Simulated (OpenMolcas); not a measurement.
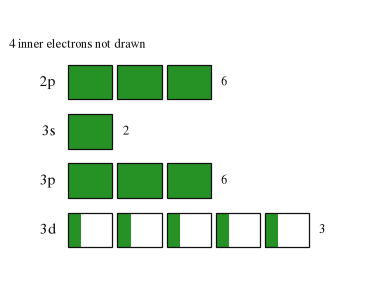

**Figure 1.** The outer shells of the leading configuration of the lowest level: a box for each of the 2l + 1 orbitals, shaded by the share of the shell that is filled, with the electron count at the right.

**Multiconfigurational calculation: V²⁺ (part 1 of 2)**

V²⁺, among 6 point charges of −1 e at 1.68 Å, octahedron (Oh), whose field is part of the energies. Computed at this level: state-averaged CASSCF, active space 3 electrons in the shell 3d, basis ANO-RCC-VTZP, DKH2 scalar Hamiltonian, spin-orbit coupling by RASSI with atomic mean-field integrals (OpenMolcas).

### Summary

| quantity | value |
| --- | --- |
| outcome | converged |
| energy of the lowest spin-free term | −951.27402 hartree |
| energy of the lowest spin-orbit level | −951.27406 hartree |
| largest spread among components of a term | 0.0 cm⁻¹ |
| hardware | 1 thread of Arm Neoverse V1, 24 GiB of memory available, shared host |
| wall time | 54 s |

### Notes

Without dynamic correlation the splittings between terms come out too large, often by 20 to 50 %. Caveats: point charges lack covalency, field too small at true ligand charges.

### The input
```
&GATEWAY
Coord
1

V 0.0 0.0 0.0
Basis=ANO-RCC-VTZP
Group=XYZ
NoMove
AngMom=0.0 0.0 0.0
AMFI
XField
3 Angstrom 0
1.680000 0.000000 0.000000 -1.000000
0.000000 1.680000 0.000000 -1.000000
0.000000 0.000000 1.680000 -1.000000
&SEWARD
&RASSCF
FileOrb=start.orb
Symmetry=1
Spin=4
nActEl=3 0 0
Inactive=3 6
Ras2=5 0
CIRoot=10 10 1
SDav=10
CIMx=300
Iter=120 100
PrWF=0.3
OrbListing=Nothing
MaxOrb=0
SupSym
1
15 4 5 6 7 8 12 13 14 15 16 17 18 19 20 21
0
LevShft=1.5
>>> COPY $Project.JobIph JOB001
&RASSCF
FileOrb=start.orb
Symmetry=1
Spin=2
nActEl=3 0 0
Inactive=3 6
Ras2=5 0
CIRoot=40 40 1
SDav=40
CIMx=300
Iter=120 100
PrWF=0.3
OrbListing=Nothing
MaxOrb=0
SupSym
1
15 4 5 6 7 8 12 13 14 15 16 17 18 19 20 21
0
LevShft=1.5
>>> COPY $Project.JobIph JOB002
&RASSI
NrOfJobIphs=2 10 40
1 2 3 4 5 6 7 8 9 10
1 2 3 4 5 6 7 8 9 10 11 12 13 14 15 16 17 18 19 20 21 22 23 24 25 26 27
28 29 30 31 32 33 34 35 36 37 38 39 40
IphNames
JOB001
JOB002
EJob
SpinOrbit
DIPRint=1.0
SOCoupling=1000.0
Subsets=2
Property=9
'ANGMOM' 1 'ANGMOM' 2 'ANGMOM' 3 'MLTPL  1' 1 'MLTPL  1' 2 'MLTPL  1' 3
'AMFI' 1 'AMFI' 2 'AMFI' 3
SOProperty=3
'ANGMOM' 1 'ANGMOM' 2 'ANGMOM' 3
```

The file start.orb holds starting orbitals from an earlier step. A driver script formed the levels outside the program, from RASSI's spin-orbit matrix and the active-space energies, averaged over the components of each term or state.

Run as:
```bash
OMP_NUM_THREADS=1 MOLCAS_MEM=1689 MOLCAS_PROJECT=a pymolcas a.inp > a.log  # once for each step of the input, in one work folder
```

### The program's output (extracts)
```
--- SEWARD ---
Basis set label: V.ANO-RCC...6S5P3D2F1G.

      Electronic valence basis set:
      ------------------
      Associated Effective Charge  23.000000 au
      Associated Actual Charge     23.000000 au
      Nuclear Model: Point charge

      Shell  nPrim  nBasis  Cartesian Spherical Contaminant
         s      21       6        X
         p      15       5        X
         d      10       3                 X
         f       6       2                 X
         g       4       1                 X
                  Relativistic Douglas-Kroll-Hess integrals:
                    - DKH order of Hamiltonian: 2
                    - DKH order of Properties : 0
                  Atomic mean-field integrals
--- RASSCF ---
Wave function specifications:
      -----------------------------

      Number of closed shell electrons          18
      Number of electrons in active shells       3
      Max number of holes in RAS1 space          0
      Max nr of electrons in RAS3 space          0
      Number of inactive orbitals                9
      Number of active orbitals                  5
      Number of secondary orbitals              45
      Spin quantum number                      1.5
      State symmetry                             1
Orbital specifications:
      -----------------------

      Symmetry species                           1   2
                                                ag  au
      Frozen orbitals                            0   0
      Inactive orbitals                          3   6
      Active orbitals                            5   0
      RAS1 orbitals                              0   0
      RAS2 orbitals                              5   0
      RAS3 orbitals                              0   0
      Secondary orbitals                        22  23
      Deleted orbitals                           0   0
      Number of basis functions                 30  29
      Number of CSFs                            10
      Number of root(s) required                10
      Iter CI   SX   CI       RASSCF       Energy    max ROT     max BLB   max BLB  Level Ln srch  Step   QN
          iter iter root      energy       change     param      element    value   shift minimum  type update
 Nr of preliminary CI iterations:   1
        1   1   10    0  -951.17241571    0.00E+00  -7.30E-02    6  12 2 -1.24E-01*  0.97   0.00    SX    NO
        2   1   10    0  -951.19985460   -2.74E-02* -2.91E-02    3  11 1 -3.98E-02*  1.01   0.00    SX    NO
        3   1    9    0  -951.20351021   -3.66E-03* -2.20E-02    8  16 1  1.79E-02*  1.01   0.00    SX    NO
        4   1    9    0  -951.20504360   -1.53E-03* -1.50E-02    8  16 1  1.16E-02*  1.01   0.00    SX    NO
        5   1    8    0  -951.20580528   -7.62E-04*  2.09E-02    8  16 1  7.93E-03*  1.01   2.50    LS   YES
        6   1    8    0  -951.20643326   -6.28E-04* -1.43E-02    6  14 1  2.80E-03*  1.00   1.72    LS   YES
        7   1    8    0  -951.20656753   -1.34E-04*  2.26E-03    3  11 1  5.28E-03*  1.00   1.05    QN   YES
        8   1    8    0  -951.20660010   -3.26E-05*  2.13E-03    3  11 1  1.63E-03*  1.00   1.95    LS   YES
        9   1    8    0  -951.20661031   -1.02E-05*  1.39E-03    3  11 1 -1.81E-03*  1.00   1.01    QN   YES
       10   1    7    0  -951.20661783   -7.52E-06*  7.76E-04    5  14 2 -7.65E-04*  1.00   1.56    LS   YES
       11   1    7    0  -951.20661894   -1.11E-06*  4.57E-04    8  21 1 -6.42E-04*  1.00   1.00    QN   YES
       12   1    7    0  -951.20662038   -1.44E-06*  2.86E-04    8  21 1 -2.78E-04*  1.00   1.63    LS   YES
       13   1    6    0  -951.20662063   -2.52E-07* -1.05E-04    2  11 1  1.53E-04*  1.00   1.00    QN   YES
       14   1    5    0  -951.20662066   -2.68E-08*  2.08E-05    3   9 1 -4.05E-05   1.00   1.28    QN   YES
       15   1    4    0  -951.20662066   -3.05E-09   5.91E-06    2  11 1 -8.87E-06   1.00   1.13    QN   YES
      Convergence after 15 iterations
       16   1    4    0  -951.20662066   -9.75E-11   5.91E-06    2  11 1 -1.76E-06   1.00   1.13    QN   YES
      Natural orbitals and occupation numbers for root  1
      sym 1:   1.000000   1.000000   0.000000   1.000000   0.000000
      Natural orbitals and occupation numbers for root  2
      sym 1:   0.000033   1.000000   0.000033   0.999967   0.999967
      Natural orbitals and occupation numbers for root  3
      sym 1:   1.000000   0.000079   0.999921   0.999921   0.000079
::    RASSCF root number  1 Total energy:   -951.27402096
::    RASSCF root number  2 Total energy:   -951.23466375
::    RASSCF root number  3 Total energy:   -951.23466375
::    RASSCF root number  4 Total energy:   -951.23466375
::    RASSCF root number  5 Total energy:   -951.20534844
::    RASSCF root number  6 Total energy:   -951.20534844
::    RASSCF root number  7 Total energy:   -951.20534844
::    RASSCF root number  8 Total energy:   -951.15738304
::    RASSCF root number  9 Total energy:   -951.15738304
::    RASSCF root number 10 Total energy:   -951.15738304
--- RASSCF ---
Wave function specifications:
      -----------------------------

      Number of closed shell electrons          18
      Number of electrons in active shells       3
      Max number of holes in RAS1 space          0
      Max nr of electrons in RAS3 space          0
      Number of inactive orbitals                9
      Number of active orbitals                  5
      Number of secondary orbitals              45
      Spin quantum number                      0.5
      State symmetry                             1
Orbital specifications:
      -----------------------

      Symmetry species                           1   2
                                                ag  au
      Frozen orbitals                            0   0
      Inactive orbitals                          3   6
      Active orbitals                            5   0
      RAS1 orbitals                              0   0
      RAS2 orbitals                              5   0
      RAS3 orbitals                              0   0
      Secondary orbitals                        22  23
      Deleted orbitals                           0   0
      Number of basis functions                 30  29
      Number of CSFs                            40
      Number of root(s) required                40
      Iter CI   SX   CI       RASSCF       Energy    max ROT     max BLB   max BLB  Level Ln srch  Step   QN
          iter iter root      energy       change     param      element    value   shift minimum  type update
 Nr of preliminary CI iterations:   1
        1   1    7    0  -951.11676249    0.00E+00   1.43E-02    6  14 1 -1.13E-02*  0.98   0.00    SX    NO
        2   1    9    0  -951.11788866   -1.13E-03* -7.67E-03    4  12 2 -9.59E-03*  0.97   0.00    SX    NO
        3   1    9    0  -951.11829882   -4.10E-04* -5.58E-03    4  12 2 -4.51E-03*  0.96   0.00    SX    NO
        4   1    8    0  -951.11848467   -1.86E-04* -3.84E-03    4  12 2 -3.04E-03*  0.96   0.00    SX    NO
        5   1    8    0  -951.11857134   -8.67E-05* -5.61E-03    4  12 2 -1.97E-03*  0.96   2.50    LS   YES
        6   1    7    0  -951.11863924   -6.79E-05* -2.57E-03    4  12 1 -5.81E-04*  0.95   1.46    LS   YES
        7   1    7    0  -951.11864683   -7.59E-06* -3.55E-04    6  14 1  4.22E-04*  0.95   1.01    QN   YES
        8   1    7    0  -951.11864768   -8.50E-07* -3.73E-04    6  14 1  2.35E-04*  0.95   2.05    LS   YES
        9   1    7    0  -951.11864798   -3.03E-07*  1.68E-04    6  19 1  1.51E-04*  0.95   1.00    QN   YES
       10   1    6    0  -951.11864810   -1.18E-07* -2.52E-04    6  19 1  9.78E-05   0.95   2.50    LS   YES
       11   1    6    0  -951.11864818   -7.70E-08*  5.00E-05    3  11 1  7.68E-05   0.95   1.14    QN   YES
       12   1    5    0  -951.11864819   -1.03E-08* -8.19E-06    4  15 2 -2.26E-05   0.95   1.14    QN   YES
       13   1    4    0  -951.11864819   -6.42E-10   1.85E-06    4  15 2 -6.22E-06   0.95   1.21    QN   YES
      Convergence after 13 iterations
       14   1    4    0  -951.11864819   -4.46E-11   1.85E-06    3  11 1 -1.04E-06   0.95   1.21    QN   YES
      Natural orbitals and occupation numbers for root  1
      sym 1:   0.953609   0.014113   0.053416   0.969514   1.009347
      Natural orbitals and occupation numbers for root  2
      sym 1:   1.001371   0.053416   0.014113   0.985466   0.945633
      Natural orbitals and occupation numbers for root  3
      sym 1:   0.952488   1.000948   0.029945   0.977143   0.039476
::    RASSCF root number  1 Total energy:   -951.20437969
::    RASSCF root number  2 Total energy:   -951.20437969
::    RASSCF root number  3 Total energy:   -951.20070119
::    RASSCF root number  4 Total energy:   -951.20070119
::    RASSCF root number  5 Total energy:   -951.20070119
::    RASSCF root number  6 Total energy:   -951.17964880
::    RASSCF root number  7 Total energy:   -951.17964880
::    RASSCF root number  8 Total energy:   -951.17964880
::    RASSCF root number  9 Total energy:   -951.17782526
::    RASSCF root number 10 Total energy:   -951.16156610
::    RASSCF root number 11 Total energy:   -951.16156610
::    RASSCF root number 12 Total energy:   -951.16156610
::    RASSCF root number 13 Total energy:   -951.16069517
::    RASSCF root number 14 Total energy:   -951.16069517
::    RASSCF root number 15 Total energy:   -951.16069517
::    RASSCF root number 16 Total energy:   -951.15593126
::    RASSCF root number 17 Total energy:   -951.15593126
::    RASSCF root number 18 Total energy:   -951.13449878
::    RASSCF root number 19 Total energy:   -951.13449878
::    RASSCF root number 20 Total energy:   -951.13449878
::    RASSCF root number 21 Total energy:   -951.11503160
::    RASSCF root number 22 Total energy:   -951.11503160
::    RASSCF root number 23 Total energy:   -951.11503160
::    RASSCF root number 24 Total energy:   -951.10994179
::    RASSCF root number 25 Total energy:   -951.10994179
::    RASSCF root number 26 Total energy:   -951.10994179
::    RASSCF root number 27 Total energy:   -951.09783622
::    RASSCF root number 28 Total energy:   -951.09064207
::    RASSCF root number 29 Total energy:   -951.09064207
::    RASSCF root number 30 Total energy:   -951.09064207
```

(Continued in part 2.)
